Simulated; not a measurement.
# Fe on a Ga site in GaN, part 4 of 4

Aim: make an Fe on a Ga site in a supercell of 16 atoms of GaN, relax it, in the charges 0, -1, and find its formation energy, moment and surroundings.

DFT PBE, scalar-relativistic, plane waves, PAW. Earlier steps stand in the parts before.

## (10) The output, continued: Fe on a Ga site (b), charge -1, atoms relaxed at the host's cell, started again with a moment of 2 muB

The COD entry's cell or inner coordinates are ideal or old and differ from later refinements, so a difference from it is no clean test against experiment.

Output, continued:

```text
Per-site moments (μB) at R_I (Å): [(3.0312587119593353, 0.8299573045842972), (0.005287905083547684, 0.8005513582498119), (0.0052876061298126695, 0.8005553491289512), (0.005287835587267848, 0.8005593877953988), (0.005394317461344331, 0.8021085141991766), (0.00539396199083477, 0.8021108960002736), (0.005394653556541326, 0.8020996243949297), (0.00013358066326484138, 0.8104928346940697), (0.061313125023852055, 0.8020996243949297), (0.005134939915569426, 0.8104928346940697), (0.005135610258154873, 0.810499939932039), (0.005135077196241967, 0.8104971480168355), (0.0861259690203046, 0.800553057717202), (0.08612502110688329, 0.8005513582498119), (0.086128569036844, 0.8005554968435892), (0.0023593773420191575, 0.8149268350996911)]
Free energy (F): -34027.521539 eV
Harris-Foulkes:  -34027.521539 eV  (|F-HF|=3.57e-10)
Internal energy: -34027.521121 eV  (E = F + TS)
E sigma→0 (E₀):  -34027.521330 eV
Entropy (-TS):   -0.000418 eV (-0.026 meV/atom)
Fermi energy:    11.753012 eV
--- Per-component energies (eV) ---
  E_band       = -390.756625
  E_kinetic    = 2212.387850
  E_local      = -16758.724631  (includes V_loc(G=0)·N_el)
  E_nonlocal   = 3595.768757
  E_hartree    = 7558.464400
  E_xc         = -1085.027661
  E_vxc        = -1173.982183  (∫ρ·V_xc dr)
  E_paw        = -16338.958385  (= ΣΔE_a)
  E_vpaw       = -3383.138147  (= ΣTr[D̂ρ^β])
  E_aug_tail   = 0.001560  (compensation charges beyond the density's cutoff)
  E_ewald      = -13211.433012
  E_smearing   = -0.000418  (= −TS)
  E_closure    = -0.000000  (closes the sum)
  E_deformation_potential = -17.607970  (in the stress; not in F)
  Σ components = -34027.521539   (vs F -34027.521539, Δ=0.00e0)
--- Forces (eV/Å), atoms counted from 1 ---
  atom   1  Fe     0.00016734     0.00010109     0.00517616
  atom   2  Ga    -0.00092376    -0.00055380     0.00098102
  atom   3  Ga    -0.00002279     0.00116610     0.00008243
  atom   4  Ga     0.00086991    -0.00084402     0.00034980
  atom   5  Ga     0.00148140    -0.00012565    -0.00192966
  atom   6  Ga     0.00011599     0.00127773    -0.00199830
  atom   7  Ga    -0.00136476    -0.00046191    -0.00170185
  atom   8  Ga    -0.00015532    -0.00026947     0.00114476
  atom   9  N      0.00024384     0.00016530     0.00103579
  atom  10  N      0.00208424     0.00126755    -0.00058929
  atom  11  N     -0.00007240    -0.00231907    -0.00058213
  atom  12  N     -0.00208483     0.00108149    -0.00068385
  atom  13  N      0.00121577    -0.00086378    -0.00041882
  atom  14  N      0.00003615     0.00150136    -0.00051448
  atom  15  N     -0.00147063    -0.00130921    -0.00038221
  atom  16  N     -0.00012018     0.00018628     0.00002509
  max |Σ_I F_I| component: 5.52e-6 eV/Å
--- Charged-cell corrections in eV (Makov–Payne, q = -1.000 e, ε = [10.493, 10.493, 11.689]) ---
  F (periodic)     = -34027.521539  (uncorrected; the corrections below are reported, never added to it)
  E_corr1          = +0.326742  (monopole, q²α_M/2ε̄L, of the cell on which ε is isotropic)
  F Makov-Payne    = -34027.194798  (F + E_corr1; no measured alignment; for a localised charge, not one spread in a band: unchecked)
  no potential alignment in this run, which stands beside a crystal: run the host's input off dft write-host-input, and read the two finished runs by dft place-levels (neither reads a slab, a wire or a sheet, whose cell leaves a vacuum)
--- Band table (eV; the first three rows and the last of 28) ---
  k-point 0 ↑: bands = ["-77.6873", "-43.7591", "-43.7590", "-43.7460", "-6.3267", "-5.6345", "-5.6344", "-5.6096", "-5.4961", "-5.3114", "-5.3078", "-5.3077", "-4.2395", "-4.2395", "-4.2293", "-4.2140", "-4.2140", "-4.0992", "-4.0891", "-4.0891", "-4.0578", "-4.0559", "-4.0559", "-4.0346", "-4.0116", "-4.0116", "-3.9687", "-3.9687", "-3.9472", "-3.9471", "-3.9429", "-3.9261", "-3.9015", "-3.9014", "-3.8708", "-3.8708", "-3.8493", "-3.8366", "-3.8365", "-3.8093", "-2.7839", "-2.7838", "-2.7568", "-2.4951", "-2.2357", "-2.1507", "-2.1506", "2.5547", "2.9348", "2.9350", "3.3333", "4.0850", "4.0850", "5.0331", "5.2162", "5.2162", "6.0388", "6.6288", "6.6288", "6.6869", "7.0015", "7.0307", "7.0308", "7.2630", "7.2630", "8.0976", "8.0977", "8.2986", "8.4094", "8.9165", "8.9165", "9.4450", "9.4452", "10.2750", "10.8651", "10.8652", "11.1809", "13.5192", "14.3843", "14.3844", "14.5651", "15.0393", "15.0394", "15.5613", "15.6058", "15.6061", "16.1402", "17.7800", "17.7802", "18.3857", "18.6438"]
[... 3 lines left out ...]
--- Relaxed structure (2 steps of the walk, 2 accepted, 0 SCFs on fresh bases) ---
  F+E_penalty+E_count = -34027.52153926 eV   max|allowed force component| = 5.177e-3 eV/Å
  atoms:
    - { symbol: Fe, position: [1.0008376416999998, 0.16639134730000002, 0.3333922397] }
    - { symbol: Ga, position: [0.9954032079999998, 0.16932878529999998, 0.8348570515999999] }
    - { symbol: Ga, position: [0.9954215227999998, 0.6649149835, 0.3304479906] }
    - { symbol: Ga, position: [0.9954143365999998, 0.6649274537999998, 0.8348714303] }
    - { symbol: Ga, position: [0.5013640357999999, 0.3322689231, 0.1674793329] }
    - { symbol: Ga, position: [0.5013646518999999, 0.3322799139, 0.6651732608] }
    - { symbol: Ga, position: [0.5013640410999999, 0.8345935296, 0.1674892057] }
    - { symbol: Ga, position: [0.4964680755999999, 0.8330521053, 0.6667180503] }
    - { symbol: N, position: [0.38689119819999995, 0.1663802924, 0.333381531] }
    - { symbol: N, position: [0.37298640859999993, 0.16583709379999995, 0.8331064613999999] }
    - { symbol: N, position: [0.37299501119999995, 0.66665226, 0.3339269655] }
    - { symbol: N, position: [0.37299280329999995, 0.6666594233, 0.8331144425] }
    - { symbol: N, position: [0.8726513614999998, 0.3364923637, 0.1632846977] }
    - { symbol: N, position: [0.8726519327999998, 0.3364997466, 0.673601054] }
    - { symbol: N, position: [0.8726528227999999, 0.8261891075999999, 0.163298771] }
    - { symbol: N, position: [0.8732692777999999, 0.8330540148, 0.6667209302] }
--- Löwdin populations: 16 sites ---
  site symbol       q [e]    m [muB]
     0     Fe     14.9208     3.3377
     1     Ga     12.3267     0.0139
     2     Ga     12.3267     0.0139
     3     Ga     12.3267     0.0139
     4     Ga     12.3188     0.0136
     5     Ga     12.3188     0.0136
     6     Ga     12.3188     0.0137
     7     Ga     12.2899     0.0006
     8      N      5.8382     0.1135
     9      N      5.7648     0.0065
    10      N      5.7648     0.0065
    11      N      5.7648     0.0065
    12      N      5.8407     0.1498
    13      N      5.8407     0.1498
    14      N      5.8407     0.1498
    15      N      5.7666     0.0035
  spilling = 0.002917 (of n_electrons = 148.000000)
```

Run time: 88 s. Hardware: 2 threads of Arm Neoverse V2, shared host; peak memory 0.72 GiB.

The steps of the relaxation:

```
step  energy from step 1 (eV/cell)  largest force component (eV/Å)
   1                        0.0000                          0.0051
   2                        0.0000                          0.0052
```

Step 1 is the start. Step 2 solves the same geometry again.

The cell's moment is 4.07 μB; within the atoms' spheres the largest parts sit on Fe1 (3.03).

For the maps the cell is shifted so that the defect's site lies at its middle.

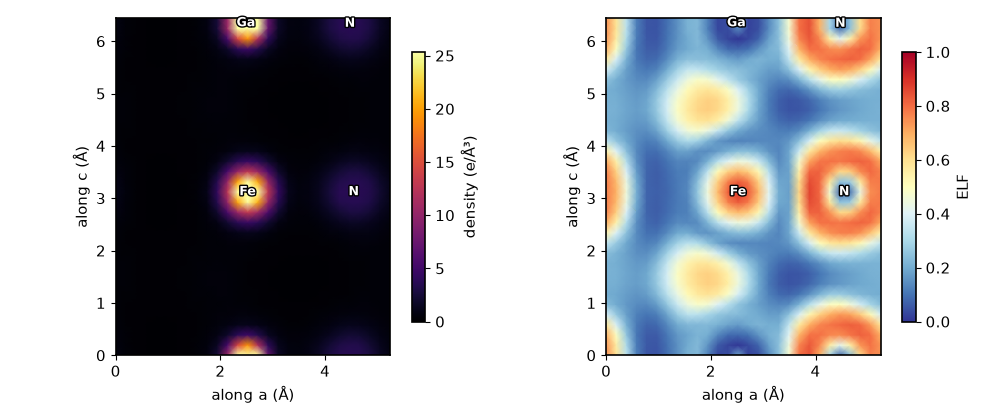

Density (left) and ELF (right) in a lattice plane of the grid's cell (edges 5.24 and 6.44 Å, at 0.499 of the third edge), which holds Fe and Ga and N. Only atoms in the plane are labelled; the density scale stops at 25.34 e/Å³. Both are smooth fields of the valence electrons: close to the nuclei they are not physical.

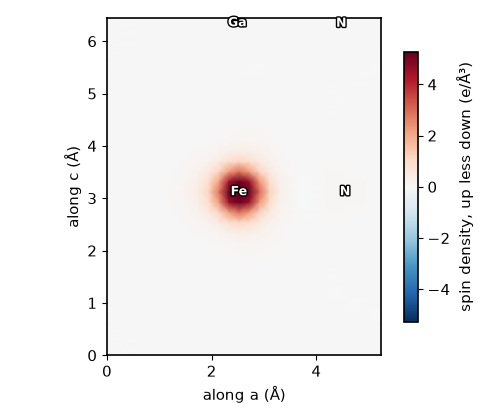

Spin density in a lattice plane of the grid's cell (edges 5.24 and 6.44 Å, at 0.499 of the third edge), which holds Fe and Ga and N.

Outside the cores ELF peaks at 0.86 on the N–Fe line, 0.7 Å from N; 0.86 in the shell around N, 0.6 Å from N; 0.86 on the N–Ga line, 0.7 Å from N.

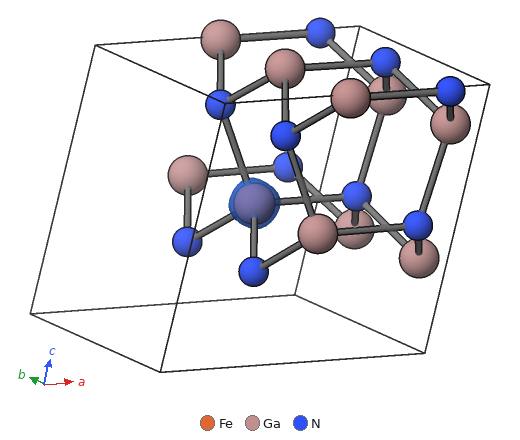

Surfaces of spin density at ±1.966 e/Å³ (blue: more up, orange: more down), with the defect at the middle of the cell.

Both starts end within 3 meV of each other, with 4.07 and 4.07 μB.

## (11) Putting the energies together

| charge | E(defect cell) - E(host) (eV) | image and alignment correction (eV) | over the neutral state, Fermi level at the valence top (eV) | formation energy (eV) | moment over the host's (μB) | largest move (Å) | neighbours |
| --- | --- | --- | --- | --- | --- | --- | --- |
| 0 | -695.467 | 0.000 | 0.000 | 2.00 | 5.00 | 0.01 | 4 N at 1.98 Å |
| -1 | -684.202 | 0.247 | 2.250 | 4.25 | 4.07 | 0.07 | 3 N at 2.01 Å, 1 N at 2.02 Å |

Atoms are taken from and returned to the elements' standard states: Ga -3783.020 eV, Fe -4480.485 eV an atom at this level. Charged cells are corrected for image charges with the static dielectric tensor and aligned with the host's potential at far atoms (dft place-levels); the valence top of the host lies at 9.261 eV on the runs' scale, and no band-filling term is added.

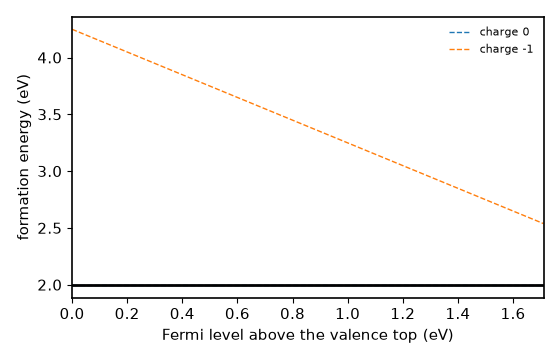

Energy of each charge state across the host's gap; the heavy line is the lowest.

## (12) Results

What follows sums up all 4 parts.

```
                                                  quantity                      value
                                 formation energy, neutral                    2.00 eV
                                           moment, neutral                    5.00 μB
nearest atoms after relaxation, one image of each, neutral              4 N at 1.98 Å
                        level (0/-1) above the valence top  2.25 eV (outside the gap)
```

What this shows: The neutral defect costs 2.00 eV against the elements. The neutral defect changes the cell's moment by 5.00 μB. Among the charges computed the stable one is 0 at the valence top and stays so across the gap of 1.71 eV. In charge -1 the extra carrier would gain by moving to a band edge of the host at this level and cell size; a small cell and a semilocal functional both favour that, so a real bound level isn't ruled out. The alignment term, up to 0.08 eV here, is marked as doubtful by the program in a cell of this size. Levels are placed in the host's Kohn-Sham gap, which is usually too small at this level and squeezes them. With 16 host sites the defect feels its images, so energies are good to tenths of an eV at best. Other minima may exist.
